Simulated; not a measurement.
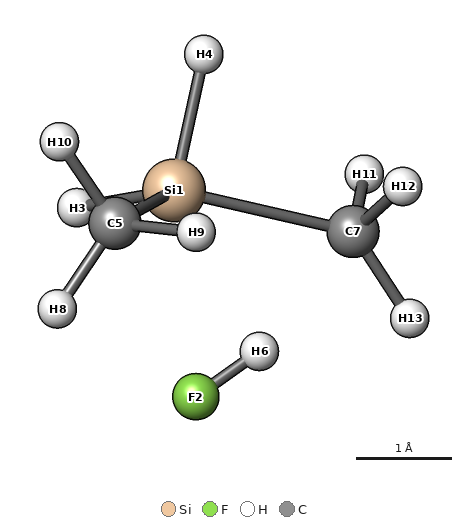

*The structure as given in the input (ball-and-stick view, seen at a tilt; atoms are numbered from 1 in the order of the input).*

**C2H9FSi: geometry relaxation (part 1 of 2)**

C2H9FSi, computed with RKS PBE0-D4/def2-TZVP.

The geometry is a transition state displaced along its imaginary mode. The reaction was set up to form Si1–C7 and F2–H6 and to break Si1–F2 and H6–C7 (atoms counted from 1 in the order of the input); sticks are drawn by distance alone. Figures and captions count atoms from 1; the log counts them from 0 in places.

### What the program printed
```
Functional definition: PBE0
  name "PBE0"
  cite "Adamo & Barone, J. Chem. Phys. 110, 6158 (1999) doi:10.1063/1.478522"
  cite "Perdew, Burke & Ernzerhof, Phys. Rev. Lett. 77, 3865 (1996) doi:10.1103/PhysRevLett.77.3865"
  parent pbe
  parameter a = 0.25
  parameter kappa = 0.804
  parameter beta = 0.06672455060314922
  exchange = (1 - a)*pbe_x(kappa = kappa, mu = beta*pi^2/3) + a*exact_x
  correlation = pbe_c(beta = beta)
1180 factors; their error is unknown
mean field evaluation 1: about -12798.3447 eV, gradient 6.7e1 eV
mean field evaluation 2: about -12795.7327 eV, gradient 7.1e1 eV
mean field evaluation 4: about -12807.7082 eV, gradient 1.7e0 eV
mean field evaluation 8: about -12807.7135 eV, gradient 1.7e-2 eV
mean field evaluation 16: about -12807.7469 eV, gradient 1.1e-4 eV
mean field -12807.74685943 eV, -470.6760156813 hartree, gradient 9.9e-6 eV, S^2 0.000000; 0 other end points of the search recorded, 0 dependent functions left out
the calculation of the forces begins
reference -12807.74689058 eV, -470.6760168261 hartree; 22, 22 occupied and 162, 162 virtual orbitals, 1180 factors
relax step   1: F+E_penalty+E_count = -12807.93405390 eV  Δ(F+E_penalty+E_count) = +0.000e0 eV  max|allowed force component| = 7.847e0 eV/Å  Δτ_max = 0.0000 Å  (27 SCF iters, accepted)
these checks for a lower state are left out or cut short: starts, cluster_reference, orbital_swaps, neighbouring_geometries, increment
1180 factors; their error is unknown
mean field -12808.78135894 eV, -470.7140328374 hartree, gradient 1.1e-5 eV, S^2 0.000000; 0 other end points of the search recorded, 0 dependent functions left out
[... from here on the field's lines of each further geometry are left out, up to the last ...]
relax step   2: F+E_penalty+E_count = -12808.96861418 eV  Δ(F+E_penalty+E_count) = -1.035e0 eV  max|allowed force component| = 1.275e0 eV/Å  Δτ_max = 0.1881 Å  (28 SCF iters, accepted)
relax step   3: F+E_penalty+E_count = -12809.27429812 eV  Δ(F+E_penalty+E_count) = -3.057e-1 eV  max|allowed force component| = 8.924e-1 eV/Å  Δτ_max = 0.1949 Å  (28 SCF iters, accepted)
relax step   4: F+E_penalty+E_count = -12809.41238495 eV  Δ(F+E_penalty+E_count) = -1.381e-1 eV  max|allowed force component| = 8.277e-1 eV/Å  Δτ_max = 0.1911 Å  (28 SCF iters, accepted)
relax step   5: F+E_penalty+E_count = -12809.48954556 eV  Δ(F+E_penalty+E_count) = -7.716e-2 eV  max|allowed force component| = 7.678e-1 eV/Å  Δτ_max = 0.1938 Å  (28 SCF iters, accepted)
relax step   6: F+E_penalty+E_count = -12809.54335363 eV  Δ(F+E_penalty+E_count) = -5.381e-2 eV  max|allowed force component| = 2.768e-1 eV/Å  Δτ_max = 0.2000 Å  (28 SCF iters, accepted)
relax step   7: F+E_penalty+E_count = -12809.55103439 eV  Δ(F+E_penalty+E_count) = -7.681e-3 eV  max|allowed force component| = 9.794e-1 eV/Å  Δτ_max = 0.1959 Å  (29 SCF iters, accepted)
relax step   8: F+E_penalty+E_count = -12809.53959794 eV  Δ(F+E_penalty+E_count) = +1.144e-2 eV  max|allowed force component| = 1.502e0 eV/Å  Δτ_max = 0.1923 Å  (29 SCF iters, rejected (line search))
relax step   9: F+E_penalty+E_count = -12809.57325929 eV  Δ(F+E_penalty+E_count) = -2.222e-2 eV  max|allowed force component| = 4.810e-1 eV/Å  Δτ_max = 0.0957 Å  (28 SCF iters, accepted)
relax step  10: F+E_penalty+E_count = -12809.58378196 eV  Δ(F+E_penalty+E_count) = -1.052e-2 eV  max|allowed force component| = 2.130e-1 eV/Å  Δτ_max = 0.0996 Å  (29 SCF iters, accepted)
relax step  11: F+E_penalty+E_count = -12809.59448028 eV  Δ(F+E_penalty+E_count) = -1.070e-2 eV  max|allowed force component| = 4.013e-1 eV/Å  Δτ_max = 0.1462 Å  (28 SCF iters, accepted)
relax step  12: F+E_penalty+E_count = -12809.61953505 eV  Δ(F+E_penalty+E_count) = -2.505e-2 eV  max|allowed force component| = 1.466e-1 eV/Å  Δτ_max = 0.2000 Å  (28 SCF iters, accepted)
relax step  13: F+E_penalty+E_count = -12809.61827708 eV  Δ(F+E_penalty+E_count) = +1.258e-3 eV  max|allowed force component| = 1.303e0 eV/Å  Δτ_max = 0.1943 Å  (28 SCF iters, rejected (line search))
relax step  14: F+E_penalty+E_count = -12809.63281522 eV  Δ(F+E_penalty+E_count) = -1.328e-2 eV  max|allowed force component| = 1.692e-1 eV/Å  Δτ_max = 0.0971 Å  (28 SCF iters, accepted)
relax step  15: F+E_penalty+E_count = -12809.64560670 eV  Δ(F+E_penalty+E_count) = -1.279e-2 eV  max|allowed force component| = 4.933e-1 eV/Å  Δτ_max = 0.0966 Å  (28 SCF iters, accepted)
relax step  16: F+E_penalty+E_count = -12809.66180589 eV  Δ(F+E_penalty+E_count) = -1.620e-2 eV  max|allowed force component| = 7.998e-1 eV/Å  Δτ_max = 0.1463 Å  (27 SCF iters, accepted)
relax step  17: F+E_penalty+E_count = -12809.69502107 eV  Δ(F+E_penalty+E_count) = -3.322e-2 eV  max|allowed force component| = 1.636e-1 eV/Å  Δτ_max = 0.1999 Å  (28 SCF iters, accepted)
relax step  18: F+E_penalty+E_count = -12809.70624380 eV  Δ(F+E_penalty+E_count) = -1.122e-2 eV  max|allowed force component| = 3.572e-1 eV/Å  Δτ_max = 0.1943 Å  (28 SCF iters, accepted)
relax step  19: F+E_penalty+E_count = -12809.62742259 eV  Δ(F+E_penalty+E_count) = +7.882e-2 eV  max|allowed force component| = 2.385e0 eV/Å  Δτ_max = 0.1818 Å  (35 SCF iters, rejected (line search))
relax step  20: F+E_penalty+E_count = -12809.71502463 eV  Δ(F+E_penalty+E_count) = -8.781e-3 eV  max|allowed force component| = 7.074e-2 eV/Å  Δτ_max = 0.0649 Å  (28 SCF iters, accepted)
relax step  21: F+E_penalty+E_count = -12809.71668326 eV  Δ(F+E_penalty+E_count) = -1.659e-3 eV  max|allowed force component| = 5.202e-2 eV/Å  Δτ_max = 0.0804 Å  (28 SCF iters, accepted)
relax step  22: F+E_penalty+E_count = -12809.71696834 eV  Δ(F+E_penalty+E_count) = -2.851e-4 eV  max|allowed force component| = 2.583e-2 eV/Å  Δτ_max = 0.0476 Å  (29 SCF iters, accepted)
relax step  23: F+E_penalty+E_count = -12809.71729254 eV  Δ(F+E_penalty+E_count) = -3.242e-4 eV  max|allowed force component| = 9.339e-3 eV/Å  Δτ_max = 0.0176 Å  (30 SCF iters, accepted)
relax step  24: F+E_penalty+E_count = -12809.71731653 eV  Δ(F+E_penalty+E_count) = -2.399e-5 eV  max|allowed force component| = 8.946e-3 eV/Å  Δτ_max = 0.0066 Å  (31 SCF iters, accepted)
the calculation of the forces begins
reference -12809.54189878 eV, -470.7419821610 hartree; 22, 22 occupied and 162, 162 virtual orbitals, 1180 factors
relax step  25: F+E_penalty+E_count = -12809.71732711 eV  Δ(F+E_penalty+E_count) = -1.058e-5 eV  max|allowed force component| = 8.019e-4 eV/Å  Δτ_max = 0.0034 Å  (31 SCF iters, accepted)
1180 factors; their error is unknown
mean field evaluation 192: about -12809.4242 eV, gradient 7.3e0 eV
```

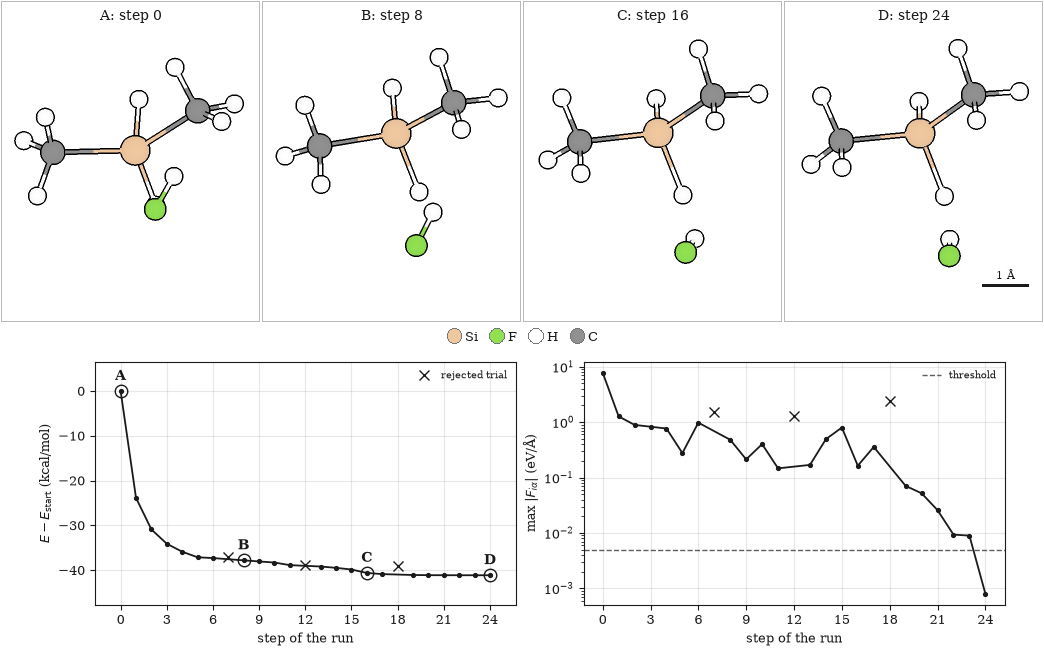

*Frames of the relaxation (ball-and-stick view, seen at a tilt) above the curves, on which the letters mark them (the first geometry is step 0 here and step 1 in the log).*

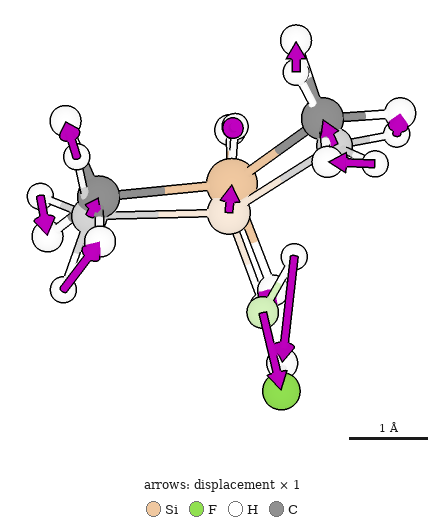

*Start (faint) and end (solid) with the displacements as pink arrows, at true length (ball-and-stick view, seen at a tilt). The two geometries are laid on each other by the best rigid fit.*

The energy falls by 41.1 kcal/mol in 24 geometry steps. The largest force component goes from 7.8 to 0.0008 eV/Å. The line search rejected the trial steps at points 7, 12, 18 (counted from 0) and went back. The atom that moves furthest after the best rigid fit is H6 (1.53 Å). By element the largest moves are H 1.53 Å, F 1.06 Å, C 0.38 Å, Si 0.38 Å. Among the contacts that change: Si1–C7 1.992 → 1.865 Å, F2–H6 0.830 → 0.931 Å, Si1–H4 1.465 → 1.489 Å, Si1–C5 1.884 → 1.865 Å. Among the angles that change: Si1–C7–H13 137.0° → 110.4°, H4–Si1–C7 90.4° → 111.0°, Si1–C7–H11 100.5° → 111.2°. (Atoms are counted from 1 in the order of the input.)

```
mean field -12809.54186759 eV, -470.7419810146 hartree, gradient 5.6e-5 eV, S^2 0.000000; 1 other end points of the search recorded, 0 dependent functions left out
the calculation of the forces begins
reference -12809.54189878 eV, -470.7419821610 hartree; 22, 22 occupied and 162, 162 virtual orbitals, 1180 factors
Total energy: -12809.71735830 eV, -470.7484301792 hartree
Atom 0 at    -0.655705    -0.066773    -0.454259 Å, force     0.000430    -0.000075     0.000474 eV/Å
Atom 1 at     2.674563    -0.060171    -0.901801 Å, force     0.000529    -0.000254     0.000016 eV/Å
Atom 2 at     0.220037    -0.208233    -1.673308 Å, force    -0.000231     0.000196     0.000625 eV/Å
Atom 3 at    -2.048869    -0.146434    -0.972500 Å, force    -0.000326    -0.000061    -0.000333 eV/Å
Atom 4 at    -0.291032    -1.484381     0.702084 Å, force     0.000458    -0.000285    -0.000245 eV/Å
Atom 5 at     1.837347    -0.126978    -1.302458 Å, force    -0.000613    -0.000153    -0.000175 eV/Å
Atom 6 at    -0.325284     1.597685     0.320344 Å, force     0.000802     0.000466    -0.000356 eV/Å
Atom 7 at     0.754461    -1.459281     1.018698 Å, force    -0.000179     0.000358    -0.000070 eV/Å
Atom 8 at    -0.919427    -1.425941     1.594292 Å, force    -0.000347     0.000000    -0.000117 eV/Å
Atom 9 at    -0.478428    -2.445844     0.219129 Å, force     0.000262    -0.000012     0.000092 eV/Å
Atom 10 at    -0.529605     2.407723    -0.383132 Å, force    -0.000133     0.000201     0.000246 eV/Å
Atom 11 at    -0.956756     1.746235     1.199826 Å, force    -0.000336    -0.000187     0.000004 eV/Å
Atom 12 at     0.718999     1.672393     0.633084 Å, force    -0.000315    -0.000195    -0.000161 eV/Å
Dipole moment:    -0.426375     0.003556     0.100013 e Å
```

### Trajectory as extended XYZ (Å, eV, eV/Å), 25 frames, from step=1 to step=25
```
13
Properties=species:S:1:pos:R:3:forces:R:3 step=1 energy=-12807.93405
Si   -0.3853   -0.2235   -0.5824   -0.7652   0.1573   0.0186
F     1.7856    0.0558   -0.4254    7.2303  -7.8470  -2.5745
H    -0.0607   -0.4931   -2.0216    0.0370   0.1376   0.3201
H    -1.8209    0.0707   -0.5694   -0.6615  -0.1057  -0.0817
C    -0.1800   -1.7058    0.5628    0.0547   0.2052  -0.0204
H     1.2961    0.6917   -0.2130   -4.3168   7.3504   2.4651
C     0.0119    1.6087    0.0901   -0.9535   0.2696   0.1609
H     0.7319   -2.2874    0.4124   -0.0255   0.1450  -0.0922
H    -0.1854   -1.3630    1.6011   -0.0087  -0.0051   0.0413
H    -1.0416   -2.3675    0.4414    0.0033   0.0321  -0.0462
H    -0.5082    2.2103   -0.6528   -0.2828   0.1707   0.0786
H    -0.5594    1.5983    1.0185   -0.2652   0.2139  -0.0002
H     0.9165    2.2048    0.3383   -0.0460  -0.7240  -0.2695
13
Properties=species:S:1:pos:R:3:forces:R:3 step=2 energy=-12808.96861
Si   -0.4445   -0.1994   -0.5742   -1.0642   0.2366   0.0898
F     1.9058   -0.0841   -0.4619    1.2749  -0.5801  -0.1956
H    -0.0581   -0.4305   -1.9922    0.0327   0.0805   0.1383
H    -1.9229    0.0037   -0.6051   -0.1425  -0.0774  -0.0614
C    -0.1788   -1.6584    0.5724    0.0570  -0.0270  -0.0110
H     1.4069    0.6666   -0.2104    0.1915   0.5989   0.2020
C    -0.0557    1.5983    0.0983   -0.0215  -0.1153  -0.0080
H     0.7815   -2.1599    0.4179   -0.1534   0.1173   0.0060
H    -0.2320   -1.3350    1.6176   -0.0067  -0.0302  -0.0507
H    -0.9893   -2.3787    0.4102    0.0969   0.0747   0.0222
H    -0.5502    2.2698   -0.6113    0.1067  -0.0401   0.0172
H    -0.6120    1.6665    1.0401    0.1185  -0.0192  -0.0528
H     0.9495    2.0412    0.2986   -0.4900  -0.2188  -0.0960
13
Properties=species:S:1:pos:R:3:forces:R:3 step=3 energy=-12809.27430
Si   -0.5524   -0.1914   -0.5653   -0.4571   0.2832   0.1291
F     2.0867   -0.0701   -0.4722    0.1011   0.6939   0.2440
H    -0.1017   -0.3873   -1.9628    0.0599  -0.0354   0.0102
H    -2.0460   -0.0495   -0.6347    0.1174   0.0322   0.0140
C    -0.2106   -1.6329    0.5776    0.0432  -0.0549  -0.0488
H     1.5978    0.7053   -0.2024    0.5820  -0.8924  -0.3266
C    -0.0789    1.5573    0.0933   -0.3409  -0.1256  -0.0198
H     0.7766   -2.0716    0.4128   -0.1033   0.0731   0.0120
H    -0.2784   -1.3224    1.6245   -0.0118  -0.0019  -0.0333
H    -0.9756   -2.3999    0.4115    0.0989   0.0480   0.0170
H    -0.5474    2.2572   -0.6061    0.0686   0.0238   0.0462
H    -0.6076    1.6523    1.0475    0.0738   0.0674  -0.0071
H     0.9376    1.9532    0.2761   -0.2317  -0.1114  -0.0369
13
Properties=species:S:1:pos:R:3:forces:R:3 step=4 energy=-12809.41238
Si   -0.6106   -0.1766   -0.5558   -0.2315   0.0634   0.0608
F     2.2776   -0.0626   -0.4707   -0.4123   0.7738   0.2695
H    -0.1114   -0.3805   -1.9386    0.0194  -0.0114   0.0113
H    -2.0948   -0.0375   -0.6349    0.0117  -0.0202  -0.0213
C    -0.2234   -1.6178    0.5747   -0.0295   0.0596  -0.0109
H     1.6748    0.6362   -0.2345    0.7461  -0.8277  -0.2947
C    -0.1253    1.5460    0.0955   -0.0918   0.0144   0.0197
H     0.7702   -2.0310    0.4033    0.0184   0.0540  -0.0280
H    -0.2923   -1.3167    1.6229   -0.0149   0.0089   0.0172
H    -0.9646   -2.4043    0.4115    0.0308  -0.0176  -0.0128
H    -0.5651    2.2644   -0.6007   -0.0518   0.0233   0.0078
H    -0.6284    1.6652    1.0582   -0.0559   0.0306   0.0196
H     0.8936    1.9154    0.2691    0.0613  -0.1512  -0.0382
13
Properties=species:S:1:pos:R:3:forces:R:3 step=5 energy=-12809.48955
Si   -0.6966   -0.1661   -0.5480    0.1339  -0.0534   0.0035
F     2.4695   -0.0380   -0.4590   -0.6329   0.6924   0.2191
H    -0.1496   -0.3697   -1.9154   -0.0432  -0.0209  -0.0178
H    -2.1788   -0.0554   -0.6490    0.0064   0.0072   0.0001
C    -0.2452   -1.5932    0.5745   -0.0911  -0.0370  -0.0014
H     1.7910    0.5951   -0.2661    0.7678  -0.7524  -0.2467
C    -0.1598    1.5261    0.0987   -0.1680   0.1922   0.0567
H     0.7735   -1.9466    0.4013   -0.0361   0.0682  -0.0163
H    -0.3342   -1.3059    1.6254   -0.0143  -0.0013   0.0049
H    -0.9378   -2.4233    0.4009    0.0889   0.0206   0.0043
H    -0.5710    2.2698   -0.5910   -0.0451   0.0171   0.0574
H    -0.6393    1.6698    1.0716   -0.0480   0.0453  -0.0217
H     0.8787    1.8375    0.2559    0.0817  -0.1779  -0.0420
13
Properties=species:S:1:pos:R:3:forces:R:3 step=6 energy=-12809.54335
Si   -0.7588   -0.1580   -0.5464   -0.2471   0.0780   0.0101
F     2.6670   -0.0387   -0.4278   -0.1493   0.1310   0.0489
H    -0.2766   -0.3740   -1.9389    0.0857   0.0106   0.0513
H    -2.2425   -0.0657   -0.6208   -0.0446  -0.0256   0.0089
C    -0.2661   -1.5707    0.5725    0.1162  -0.1083  -0.0180
H     1.9576    0.5388   -0.2657    0.2162  -0.1917  -0.0824
C    -0.2115    1.5311    0.0960    0.2307   0.0241   0.0012
H     0.7964   -1.8082    0.4436   -0.1295   0.0057   0.0577
H    -0.4377   -1.3174    1.6236   -0.0009  -0.0124  -0.0625
H    -0.8514   -2.4706    0.3437    0.1142   0.1501   0.0029
H    -0.5942    2.3105   -0.5693    0.0528  -0.0386  -0.0153
H    -0.6518    1.7046    1.0824    0.0324  -0.0525  -0.0069
H     0.8699    1.7181    0.2070   -0.2768   0.0294   0.0041
13
Properties=species:S:1:pos:R:3:forces:R:3 step=7 energy=-12809.55103
Si   -0.7961   -0.1368   -0.5367   -0.1518   0.0211   0.0776
F     2.8088   -0.0929   -0.3935   -0.9745   0.5686   0.0180
H    -0.2725   -0.3503   -1.9130    0.0404   0.0188  -0.0345
H    -2.2838   -0.0659   -0.6221    0.0442  -0.0547  -0.0074
C    -0.2589   -1.5450    0.5709    0.0077  -0.0189  -0.0004
H     1.9981    0.3897   -0.3861    0.9794  -0.5507  -0.0333
C    -0.2527    1.5458    0.1099   -0.0786  -0.0218  -0.0330
H     0.8150   -1.7275    0.4708   -0.0420   0.0000   0.0324
H    -0.4717   -1.3180    1.6190    0.0003  -0.0107  -0.0128
H    -0.7851   -2.4702    0.3147    0.0498   0.0788  -0.0148
H    -0.6195    2.3245   -0.5604   -0.0730   0.0409  -0.0261
H    -0.6930    1.7131    1.0946   -0.0830   0.0021   0.0368
H     0.8117    1.7335    0.2321    0.2813  -0.0734  -0.0025
13
Properties=species:S:1:pos:R:3:forces:R:3 step=8 energy=-12809.53960 accepted=F
Si   -0.8467   -0.1320   -0.5289   -0.1812  -0.0128   0.0578
F     2.9156   -0.1239   -0.3099   -1.5021   1.0211  -0.3768
H    -0.3419   -0.3427   -1.9152    0.0661   0.0271  -0.0084
H    -2.3343   -0.0855   -0.6059    0.0068  -0.0406  -0.0007
C    -0.2767   -1.5292    0.5742    0.1685  -0.1411  -0.0101
H     2.1444    0.4068   -0.5097    1.4966  -1.0190   0.3431
C    -0.2834    1.5404    0.1145    0.3663   0.1541  -0.0001
H     0.8189   -1.6299    0.5144   -0.2816   0.0039   0.0873
H    -0.5536   -1.3348    1.6176    0.0569  -0.0550  -0.1264
H    -0.7206   -2.4887    0.2726    0.0888   0.2272   0.0537
H    -0.6298    2.3447   -0.5438    0.0527  -0.0882   0.0287
H    -0.7058    1.7277    1.1077    0.0551  -0.0587  -0.0565
H     0.8141    1.6471    0.2124   -0.3929  -0.0181   0.0084
13
Properties=species:S:1:pos:R:3:forces:R:3 step=9 energy=-12809.57326
Si   -0.8104   -0.1362   -0.5236   -0.0461  -0.0023   0.0291
F     2.8168   -0.0916   -0.4446   -0.4761   0.3004  -0.0014
H    -0.2687   -0.3433   -1.8957    0.0279   0.0079  -0.0214
H    -2.2966   -0.0826   -0.6284    0.0310  -0.0281   0.0032
C    -0.2676   -1.5399    0.5850    0.0050   0.0021   0.0208
H     2.0338    0.4142   -0.4715    0.4810  -0.2913  -0.0275
C    -0.2562    1.5401    0.1245    0.0195   0.0771  -0.0241
H     0.8164   -1.6791    0.5306   -0.0544   0.0064   0.0183
H    -0.5352   -1.3379    1.6262    0.0028  -0.0252  -0.0304
H    -0.7452   -2.4779    0.2879    0.0311   0.0398   0.0053
H    -0.5581    2.3251   -0.5750   -0.0310  -0.0179   0.0474
H    -0.7445    1.7341    1.0839   -0.0076   0.0178  -0.0261
H     0.8158    1.6751    0.3008    0.0168  -0.0867   0.0068
```

Cost: the PBE0-D4/def2-TZVP run behind this (13 atoms in its input) needed 1.9 min (wall time) on 4 threads of Intel Xeon at 2.5 GHz. The command was `dft run in.yaml --threads 4 --pin off --events-out ev --progress --plain --max-ram 9574MiB`. The host was shared, and the program was a development build.
